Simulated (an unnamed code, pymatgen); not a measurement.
# LaSi3Ir: relaxed cells against the measured structure

The experiment: a structure determination of LaSi3Ir (Materials Research Bulletin 19 115 1984; from the Crystallography Open Database) gives coordinates of symmetry I4mm and, in the standard setting, a = 4.2780 Å, c = 9.8300 Å; the temperature isn't stated. Of 1 other database entry left by a screen for date, conditions and known doubts (one for each paper, copies merged, outliers from papers on other subjects dropped), 1 agrees within 0.3 % on the edges; its volume differs by +0.3 %. An edge of 4.2784 Å at 300 K is reported in arxiv:1407.6680. The calculations give a static lattice, without the thermal and zero-point expansion that the measured cell holds, so a cell somewhat smaller than measured can be the better one. How near does each level of theory come, and at what cost?

Program: the unnamed code. Level of theory: plane-wave DFT, scalar-relativistic, without spin-orbit coupling but for the step that adds it; levels PBEsol, LDA, r2SCAN, r2SCAN+rVV10 and PBEsol-D3(BJ), program as each step says. Results are calculated unless marked as measured.

### 1. Starting point

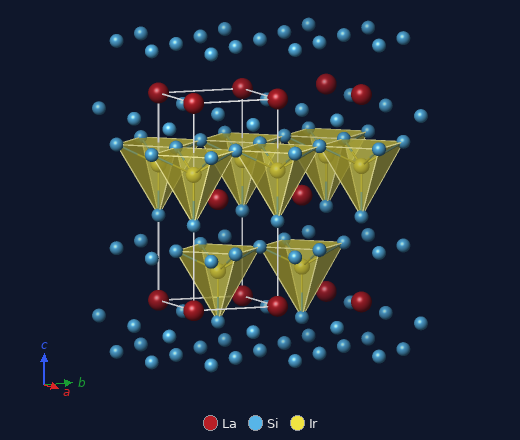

Start, viewed slightly off an axis; lanthanum red, silicon blue, iridium yellow. 1×2×1 cells are drawn. This picture shows the conventional cell, with its axes. Some periodic images of atoms are drawn too.

### 2. PBEsol, the base run

The work starts with PBEsol at the base settings of this series. The cutoff is 420 eV.

Contents of input.yaml:

```yaml
crystal:
  lattice:
    - [-2.139, 2.139, 4.915]
    - [2.139, -2.139, 4.915]
    - [2.139, 2.139, -4.915]
  atoms:
    - { symbol: La, position: [0.0, 0.0, 0.0] }
    - { symbol: Si, position: [0.7615, 0.2615, 0.5] }
    - { symbol: Si, position: [0.2615, 0.7615, 0.5] }
    - { symbol: Si, position: [0.4112, 0.4112, 0.0] }
    - { symbol: Ir, position: [0.6553, 0.6553, 0.0] }
kpoints:
  mp_grid: { grid: [11, 11, 11] }
scf:
  occupations: { method: fermi_dirac, width: 0.05 }
hamiltonian:
  xc: pbesol
  pseudopotentials: { kind: paw, paw: { folder: soft_1 }, xc_functional: pbe }
relax:
  f_tol: 0.01
  max_steps: 60
  cell: { stress_tol: 0.02 }
output:
  forces: true
  stress: true
  write_density: true
  write_potential: true
  elf: true
  volumetric_format: npy
```

The run is started by

```
$ dft run input.yaml --threads 4 --pin off --max-ram 10240MiB --backend cpu --events-out ev --progress --plain --runs-dir out
```

Numbers of over 12 decimals in the logs are rounded to 6 here.

Log:

```text
Engine: dft, x86_64-unknown-linux-gnu
Pseudopotentials: kind: paw
Pseudopotential: La, paw, valence charge 11, recommended cutoff 420 eV (normal), soft_1/La.paw
Pseudopotential: Si, paw, valence charge 4, recommended cutoff 420 eV (normal), soft_1/Si.paw
Pseudopotential: Ir, paw, valence charge 17, recommended cutoff 420 eV (normal), soft_1/Ir.paw
Functional definition: PBEsol
  exchange = pbesol_x
  correlation = pbesol_c
Crystal: 5 atoms, lattice volume = 89.951 Å³
Basis set: ecut = 420 eV, 1753 PW (Γ), exchange–correlation on 80×80×80 points (8 copies of the dense FFT grid, shifted against one another)
Bands: 25, of which v1, the nominal top of the filled ones, is band 20 counted from 1 (19 counted from 0)
Symmetry: 8 space group operations
Space group: I4mm (ITA 107), of the structure as read, at distance tolerance 4.5e-5 Å
k-points: 126 of 1331 (time reversal used)
Non-local potential: La, projectors of the file, l = 0: 3, l = 1: 2, l = 2: 2, l = 3: 3
Non-local potential: Si, projectors of the file, l = 0: 2, l = 1: 2, l = 2: 1
Non-local potential: Ir, projectors of the file, l = 0: 3, l = 1: 2, l = 2: 2, l = 3: 1
PAW form: soft (Blöchl's): semilocal exchange-correlation on the pseudo side does not see the compensation charge
PAW frozen core: La, regenerated for the run's functional, and the local potential with it (the file was generated under x = pbe(κ = 0.804, μ = 0.219515), c = pbe(β = 0.066725))
PAW frozen core: Si, regenerated for the run's functional, and the local potential with it (the file was generated under x = pbe(κ = 0.804, μ = 0.219515), c = pbe(β = 0.066725))
PAW frozen core: Ir, regenerated for the run's functional, and the local potential with it (the file was generated under x = pbe(κ = 0.804, μ = 0.219515), c = pbe(β = 0.066725))
PAW one-centre angular grid: La, 590 points (default); XC on 64 Gauss nodes
PAW one-centre angular grid: Si, 110 points (default); XC on 64 Gauss nodes
PAW one-centre angular grid: Ir, 590 points (default); XC on 64 Gauss nodes
Initial density: superposition of atomic densities (chi_scale 0.1, normalization cell, long waves kept (reshape's long-wave potential 0.00 eV rms))
Initial wavefunctions: pseudopotential atomic-orbital guess
Functional: x = pbesol(κ = 0.804, μ = 0.123457), c = pbesol(β = 0.046)
SCF iter   1: F=—  HF=-19833.046608 eV  |F-HF|=—  |Δ(HF+E_count)|=         —  Δρ=8.49e-2  dr2=1.36e1  ethr=3.10e-3  ⟨swp⟩=6.1  Hψ=14539  notcnv=0
preconditioner: auto → Kerker (q_TF=auto, 2.384 Å⁻¹)  [metal: Δε(μ)=0.023 eV  Ē_g=7.607 eV  σ=0.050 eV  W_gap=0.12  n_scr=14 (ndim 8)  ℏωp=21.4 eV  f_vac=0.000  D(μ)=2.00/eV (n_scr^D=10)]
SCF iter   2: F=—  HF=-19831.204347 eV  |F-HF|=—  |Δ(HF+E_count)|=    1.84e0  Δρ=2.65e-2  dr2=1.06e0  ethr=3.10e-3  ⟨swp⟩=5.6  Hψ=9707  notcnv=0
SCF iter   3: F=—  HF=-19831.058252 eV  |F-HF|=—  |Δ(HF+E_count)|=   1.46e-1  Δρ=1.50e-2  dr2=3.16e-1  ethr=2.64e-3  ⟨swp⟩=3.5  Hψ=4945  notcnv=0  defer=6
SCF iter   4: F=—  HF=-19830.973333 eV  |F-HF|=—  |Δ(HF+E_count)|=   8.49e-2  Δρ=3.88e-3  dr2=2.82e-2  ethr=7.91e-4  ⟨swp⟩=4.3  Hψ=6739  notcnv=0  defer=17
SCF iter   5: F=—  HF=-19830.968962 eV  |F-HF|=—  |Δ(HF+E_count)|=   4.37e-3  Δρ=1.67e-3  dr2=4.95e-3  ethr=7.04e-5  ⟨swp⟩=4.3  Hψ=5758  notcnv=0  defer=19
SCF iter   6: F=—  HF=-19830.968131 eV  |F-HF|=—  |Δ(HF+E_count)|=   8.31e-4  Δρ=3.56e-4  dr2=1.95e-4  ethr=1.24e-5  ⟨swp⟩=3.0  Hψ=5709  notcnv=0  defer=17
SCF iter   7: F=—  HF=-19830.968101 eV  |F-HF|=—  |Δ(HF+E_count)|=   2.97e-5  Δρ=9.03e-5  dr2=1.07e-5  ethr=4.87e-7  ⟨swp⟩=2.1  Hψ=4990  notcnv=0  defer=17
SCF iter   8: F=—  HF=-19830.968094 eV  |F-HF|=—  |Δ(HF+E_count)|=   6.95e-6  Δρ=3.54e-5  dr2=2.47e-6  ethr=2.67e-8  ⟨swp⟩=2.0  Hψ=5097  notcnv=0  defer=15
SCF iter   9: F=-19830.968093 eV  HF=-19830.968094 eV  |F-HF|=8.70e-8  |Δ(HF+E_count)|=   4.48e-7  Δρ=6.71e-6  dr2=9.41e-8  ethr=2.50e-10  ⟨swp⟩=8.5  Hψ=24345  notcnv=0
SCF 1 converged in 9 iterations: F = -19830.968093 eV  dr2 = 9.41e-8
  greatest PAW one-centre occupation: 1.000 electrons in one spin orbital (limit 2), on the Ir atom at site 4 (counted from 0), in its partial waves of l = 0
relax step   1: F+E_penalty+E_count = -19830.96809350 eV  Δ(F+E_penalty+E_count) = +0.000e0 eV  max|allowed force component| = 3.136e-1 eV/Å  Δτ_max = 0.0000 Å  P = -1.617 GPa  Ω = 89.951 Å³  (9 SCF iters, dr2 threshold 1.00e-7 eV, accepted)
[...]
relax step   2: F+E_penalty+E_count = -19830.97737328 eV  Δ(F+E_penalty+E_count) = -9.280e-3 eV  max|allowed force component| = 1.252e-1 eV/Å  Δτ_max = 0.0254 Å  P = +0.766 GPa  Ω = 88.369 Å³  energy of the carried Pulay correction = +1.592e-4 eV  (6 SCF iters, dr2 threshold 5.00e-7 eV, accepted)
[...]
relax step   3: F+E_penalty+E_count = -19830.97921037 eV  Δ(F+E_penalty+E_count) = -1.837e-3 eV  max|allowed force component| = 3.439e-2 eV/Å  Δτ_max = 0.0151 Å  P = +0.069 GPa  Ω = 88.763 Å³  energy of the carried Pulay correction = +1.193e-4 eV  (5 SCF iters, dr2 threshold 5.00e-7 eV, accepted)
[...]
relax step   4: F+E_penalty+E_count = -19830.97935243 eV  Δ(F+E_penalty+E_count) = -1.421e-4 eV  max|allowed force component| = 1.119e-2 eV/Å  Δτ_max = 0.0039 Å  P = -0.059 GPa  Ω = 88.854 Å³  energy of the carried Pulay correction = +1.102e-4 eV  (5 SCF iters, dr2 threshold 7.53e-8 eV, accepted)
[...]
relax step   5: F+E_penalty+E_count = -19830.97937329 eV  Δ(F+E_penalty+E_count) = -2.086e-5 eV  max|allowed force component| = 1.895e-3 eV/Å  Δτ_max = 0.0008 Å  P = -0.001 GPa  Ω = 88.825 Å³  energy of the carried Pulay correction = +1.130e-4 eV  (5 SCF iters, dr2 threshold 1.45e-8 eV, accepted)
[...]
relax step   6: F+E_penalty+E_count = -19830.97925940 eV  Δ(F+E_penalty+E_count) = +1.139e-4 eV  max|allowed force component| = 1.886e-3 eV/Å  Δτ_max = 0.0000 Å  P = -0.001 GPa  Ω = 88.825 Å³  stress off target by 2.09e-3 GPa  SCF on the basis re-selected at this cell (its energy is not comparable with the rows above)  (5 SCF iters)
basis re-selected at this cell: Δ(F+E_penalty+E_count) = +1.139e-4 eV, ΔP = +0.000 GPa vs the last step (what re-selecting the basis moved, of the pressure what is left beyond the Pulay correction that the steps carried, after the strain that the cell walked since its last selection, with what the two solves' SCF thresholds leave and, on support functions, any second-order correction that the steps lacked; it is no m [...]
SCF converged after 5 iterations
Free energy (F): -19830.979259 eV
Harris-Foulkes:  -19830.979259 eV  (|F-HF|=7.28e-12)
Internal energy: -19830.966024 eV  (E = F + TS)
E sigma→0 (E₀):  -19830.972642 eV
Entropy (-TS):   -0.013235 eV (-2.647 meV/atom)
Fermi energy:    13.616153 eV
--- Per-component energies (eV) ---
  E_band       = -204.936202
  E_kinetic    = 855.875730
  E_local      = -2493.172626  (includes V_loc(G=0)·N_el)
  E_nonlocal   = 348.908768
  E_hartree    = 998.710104
  E_xc         = -544.008422
  E_vxc        = -551.542347  (∫ρ·V_xc dr)
  E_paw        = -15952.129167  (= ΣΔE_a)
  E_vpaw       = -362.426325  (= ΣTr[D̂ρ^β])
  E_aug_tail   = 0.000479  (compensation charges beyond the density's cutoff)
  E_ewald      = -3045.679958
  E_core_change = 0.529066  (= ΣΔE_core)
  E_smearing   = -0.013235  (= −TS)
  E_closure    = 0.000000  (closes the sum)
  Σ components = -19830.979259   (vs F -19830.979259, Δ=0.00e0)
--- Forces (eV/Å), atoms counted from 1 ---
  atom   1  La    -0.00000000     0.00000000     0.00001362
  atom   2  Si     0.00000000    -0.00000000    -0.00045400
  atom   3  Si    -0.00000000     0.00000000    -0.00045400
  atom   4  Si     0.00000000    -0.00000000     0.00188603
  atom   5  Ir     0.00000000     0.00000000    -0.00099149
  max |Σ_I F_I| component: 1.62e-7 eV/Å
--- Stress (GPa, compression-positive) ---
       -0.000223       0.000000       0.000000
        0.000000      -0.000223       0.000000
        0.000000      -0.000000      -0.002089
  P = ⅓ Tr σ = -0.0008 GPa (-0.008 kbar)
--- Band table (eV; the first three rows and the last of 126) ---
  k-point 0: bands = [... 16 lower, 10.7979, 11.9200, 11.9200, 13.7019, 13.7019, 14.8223, 15.5443, 15.7812, ... 1 higher]
  k-point 1: bands = [... 16 lower, 10.7069, 12.0059, 12.1338, 12.8448, 13.5383, 14.9555, 15.6474, 15.8675, ... 1 higher]
  k-point 2: bands = [... 16 lower, 11.0476, 11.6673, 12.1961, 12.6035, 13.4852, 15.1435, 15.7955, 15.8404, ... 1 higher]
  k-point 125: bands = [... 16 lower, 11.0166, 11.5570, 13.3991, 14.1818, 14.3855, 15.0889, 15.1733, 15.5639, ... 1 higher]
--- Relaxed structure (5 steps of the walk, 5 accepted, 1 SCFs on fresh bases) ---
  F+E_penalty+E_count = -19830.97925940 eV   max|allowed force component| = 1.886e-3 eV/Å   (the final SCF, on the basis selected at the relaxed cell)
  cell:  # Å, volume = 88.8251 Å³
    - [-2.126926, 2.126926, 4.908752]
    - [2.126926, -2.126926, 4.908752]
    - [2.126926, 2.126926, -4.908752]
  atoms:
    - { symbol: La, position: [-0.00135495, -0.00135495, 0] }
    - { symbol: Si, position: [0.762313, 0.262313, 0.500000] }
    - { symbol: Si, position: [0.262313, 0.762313, 0.500000] }
    - { symbol: Si, position: [0.412563, 0.412563, 0] }
    - { symbol: Ir, position: [0.653666, 0.653666, 0] }
```

Run time: 36 s. Hardware: 4 threads of AMD EPYC 9R14 (Zen 4), shared host; peak memory 0.72 GiB.

The PAW files were generated with PBE; the program regenerates their frozen core and local potential for this functional.

Step by step:

| step | energy less that of the first step (eV) | largest force component (eV/Å) | pressure (GPa) | volume (Å³) |
| --- | --- | --- | --- | --- |
| 1 | 0.0000 | 0.3136 | -1.62 | 89.95 |
| 2 | -0.0093 | 0.1252 | 0.77 | 88.37 |
| 3 | -0.0111 | 0.0344 | 0.07 | 88.76 |
| 4 | -0.0113 | 0.0112 | -0.06 | 88.85 |
| 5 | -0.0113 | 0.0019 | 0.00 | 88.83 |
| 6* | -0.0112 | 0.0019 | 0.00 | 88.83 |

Relaxation steps marked * repeat the geometry before them on a plane-wave basis chosen anew for their cell, so energy and pressure can jump there.

Forces are held to the 8 operations that the run works with; a distortion that breaks them can't arise in this run.

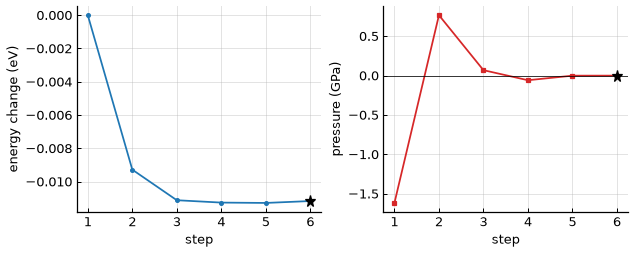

Energy and pressure along the relaxation. Stars mark steps on a basis chosen anew.

| conventional cell, symmetrised | before | after | change |
| --- | --- | --- | --- |
| a (Å) | 4.278 | 4.254 | -0.6 % |
| b (Å) | 4.278 | 4.254 | -0.6 % |
| c (Å) | 9.830 | 9.818 | -0.1 % |
| volume (Å³/atom) | 17.99 | 17.77 | -1.3 % |

The atoms that moved most (Å, as changes of fractional coordinates times the final cell):

| atom | dx | dy | dz | length |
| --- | --- | --- | --- | --- |
| Ir5 | 0.000 | 0.000 | -0.016 | 0.016 |
| Si4 | 0.000 | 0.000 | 0.013 | 0.013 |
| La1 | 0.000 | 0.000 | -0.013 | 0.013 |
| Si3 | 0.000 | 0.000 | 0.008 | 0.008 |
| Si2 | 0.000 | 0.000 | 0.008 | 0.008 |

Final coordinates:

```xyz
5
Lattice="-2.1269 2.1269 4.9088 2.1269 -2.1269 4.9088 2.1269 2.1269 -4.9088" Properties=species:S:1:pos:R:3 pbc="T T T"
La    0.0000    0.0000   -0.0133
Si    0.0000    2.1269    2.5753
Si    2.1269    0.0000    2.5753
Si    0.0000    0.0000    4.0503
Ir    0.0000    0.0000    6.4174
```

Conventional cell: a = 4.2538 Å (-0.56 %), c = 9.8175 Å (-0.13 %); volume 17.765 Å³ an atom.

PBEsol: volume error -1.3 %.

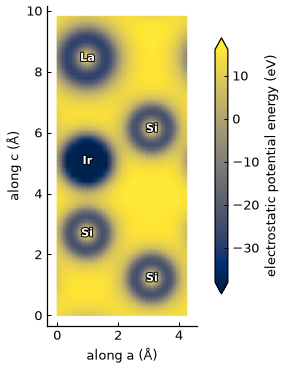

Electrostatic potential energy in the ac plane of the conventional cell at fractional y = 0.000, with atoms of La and Si and Ir within 0.2 Å of it. With pseudopotentials it is smooth inside the atoms' cores, unlike the true potential. The map starts off the cell's origin, so that atoms lie inside it.

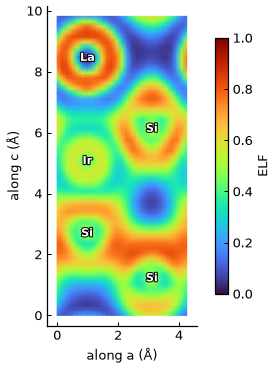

ELF in the ac plane of the conventional cell at fractional y = 0.000, with atoms of La and Si and Ir within 0.2 Å of it. It is the smooth field of the valence electrons, not physical close to the nuclei. The map starts off the cell's origin, so that atoms lie inside it.

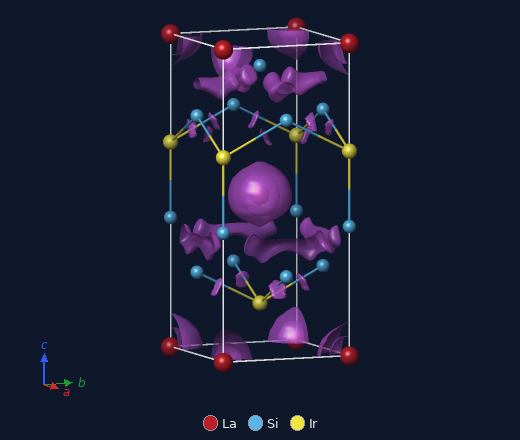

Surface of ELF = 0.75.

### 3. LDA

The local density approximation comes next; it usually gives cells that are too small.

input.yaml, as its differences from that of step 2:

```diff
@@ -16,3 +16,3 @@
 hamiltonian:
-  xc: pbesol
+  xc: lda
   pseudopotentials: { kind: paw, paw: { folder: soft_1 }, xc_functional: pbe }
@@ -25,5 +25 @@
   stress: true
-  write_density: true
-  write_potential: true
-  elf: true
-  volumetric_format: npy
```

Log:

```text
[...]
Crystal: 5 atoms, lattice volume = 89.951 Å³
Basis set: ecut = 420 eV, 1753 PW (Γ)
Bands: 25, of which v1, the nominal top of the filled ones, is band 20 counted from 1 (19 counted from 0)
Symmetry: 8 space group operations
[...]
k-points: 126 of 1331 (time reversal used)
[...]
cell:  # Å, volume = 87.3525 Å³
    - [-2.115448, 2.115448, 4.879897]
    - [2.115448, -2.115448, 4.879897]
    - [2.115448, 2.115448, -4.879897]
  atoms:
    - { symbol: La, position: [-0.00140919, -0.00140919, 0] }
    - { symbol: Si, position: [0.762282, 0.262282, 0.500000] }
    - { symbol: Si, position: [0.262282, 0.762282, 0.500000] }
    - { symbol: Si, position: [0.412654, 0.412654, 0] }
    - { symbol: Ir, position: [0.653692, 0.653692, 0] }
[key lines of the parts left out:]
SCF converged after 5 iterations
Free energy (F): -19571.390780 eV
Fermi energy:    13.751159 eV
P = ⅓ Tr σ = -0.0026 GPa (-0.026 kbar)
```

It took 31 s on 4 threads; peak memory 0.69 GiB.

Conventional cell: a = 4.2309 Å (-1.10 %), c = 9.7598 Å (-0.71 %); volume 17.471 Å³ an atom.

LDA: volume error -2.9 %, against -1.3 % for PBEsol; the edges move by 0.59 % at most.

### 4. PBEsol, fixed cell

Holding the measured cell shows how hard the functional pushes on it, and relaxing the atoms shows whether the given positions are at rest.

input.yaml, as its differences from that of step 3:

```diff
@@ -16,3 +16,3 @@
 hamiltonian:
-  xc: lda
+  xc: pbesol
   pseudopotentials: { kind: paw, paw: { folder: soft_1 }, xc_functional: pbe }
@@ -21,3 +21,2 @@
   max_steps: 60
-  cell: { stress_tol: 0.02 }
 output:
```

Log:

```text
[...]
--- Relaxed structure (4 steps of the walk, 4 accepted, 0 SCFs on fresh bases) ---
  F+E_penalty+E_count = -19830.97309501 eV   max|allowed force component| = 6.211e-4 eV/Å
  atoms:
    - { symbol: La, position: [-0.00151969, -0.00151969, 0] }
    - { symbol: Si, position: [0.761970, 0.261970, 0.500000] }
    - { symbol: Si, position: [0.261970, 0.761970, 0.500000] }
    - { symbol: Si, position: [0.412877, 0.412877, 0] }
    - { symbol: Ir, position: [0.654203, 0.654203, 0] }
[key lines of the parts left out:]
SCF converged after 4 iterations
Free energy (F): -19830.973095 eV
Fermi energy:    13.405668 eV
P = ⅓ Tr σ = -1.6227 GPa (-16.227 kbar)
```

It took 16 s on 4 threads; peak memory 0.72 GiB; 61 s of CPU time.

Fixed cell: the pressure is -1.6 GPa, so this level wants a smaller cell; atoms move by 0.016 Å at most.

### 5. r2SCAN

The meta-GGA r2SCAN adds the kinetic-energy density and is more flexible than a GGA; it wants a higher cutoff. The cutoff is 500 eV.

input.yaml, as its differences from that of step 4:

```diff
@@ -16,4 +16,4 @@
 hamiltonian:
-  xc: pbesol
-  pseudopotentials: { kind: paw, paw: { folder: soft_1 }, xc_functional: pbe }
+  xc: r2scan
+  pseudopotentials: { kind: paw, paw: { folder: soft_1 } }
 relax:
@@ -21,2 +21,3 @@
   max_steps: 60
+  cell: { stress_tol: 0.02 }
 output:
```

Log:

```text
[...]
Crystal: 5 atoms, lattice volume = 89.951 Å³
Basis set: ecut = 500 eV, 2273 PW (Γ), exchange–correlation on 180×180×180 points (64 copies of the dense FFT grid, shifted against one another)
Bands: 25, of which v1, the nominal top of the filled ones, is band 20 counted from 1 (19 counted from 0)
Symmetry: 8 space group operations
[...]
cell:  # Å, volume = 90.7357 Å³
    - [-2.143205, 2.143205, 4.938452]
    - [2.143205, -2.143205, 4.938452]
    - [2.143205, 2.143205, -4.938452]
  atoms:
    - { symbol: La, position: [-0.00159426, -0.00159426, 0] }
    - { symbol: Si, position: [0.761910, 0.261910, 0.500000] }
    - { symbol: Si, position: [0.261910, 0.761910, 0.500000] }
    - { symbol: Si, position: [0.412898, 0.412898, 0] }
    - { symbol: Ir, position: [0.654376, 0.654376, 0] }
[key lines of the parts left out:]
SCF converged after 6 iterations
Free energy (F): -20136.585846 eV
Fermi energy:    13.424526 eV
P = ⅓ Tr σ = 0.0011 GPa (0.011 kbar)
```

Run time: 42 s. Hardware: 4 threads; peak memory 1.1 GiB; 2.7 min of CPU time.

The PAW files were generated with PBE; the program regenerates their frozen core for this functional.

Conventional cell: a = 4.2864 Å (+0.20 %), c = 9.8769 Å (+0.48 %); volume 18.147 Å³ an atom.

r2SCAN: volume error +0.9 %, against -1.3 % for PBEsol; the edges move by 0.77 % at most.

(Part 1 of 2 ends here.)

[Logs are printed without paths, hosts, clocks, repeated set-up lines and the standing remarks that a program may print on its own settings, such as how far it seeks lower states.]

[Hosts, paths, dates, database ids (printed as entryN), source tags and the programs' standing remarks are cut or masked in the printed files.]

[Quantum ESPRESSO's closing line is left out.]
